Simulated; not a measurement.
# Band structure of MoTe₂, by element

A single layer of MoTe₂ with a hexagonal cell, 3.6 Å from its lowest to its highest nuclei; a = 3.518 Å in the plane. Computed with PBE and spin–orbit coupling (a plane-wave cutoff of 420 eV and 12 × 12 × 1 k-points). The size of the dots shows how much of each state lies on each element, as shares of the weight projected on atoms.

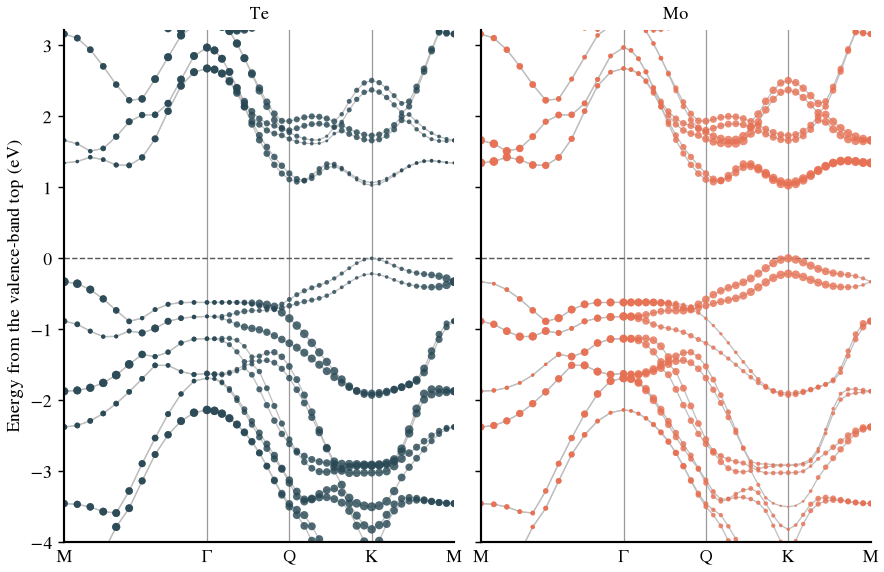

At the valence-band top, at K, 84 % of the weight lies on Mo and 16 % on Te. At the conduction-band bottom, at K, 89 % of the weight lies on Mo and 11 % on Te. Both band edges lie at K on this path. The smallest gap on the path, 1.03 eV, is a vertical one to within 0.01 eV. PBE as a rule gives too small a gap, so the measured one is probably larger.

Measured cost: 56 s on 4 threads of Arm Neoverse V2, shared host (SCF, fields at the nuclei and bands, PBE, spin-orbit, Te2Mo, 3 atoms, k-mesh 12×12×1, cutoff 420 eV).
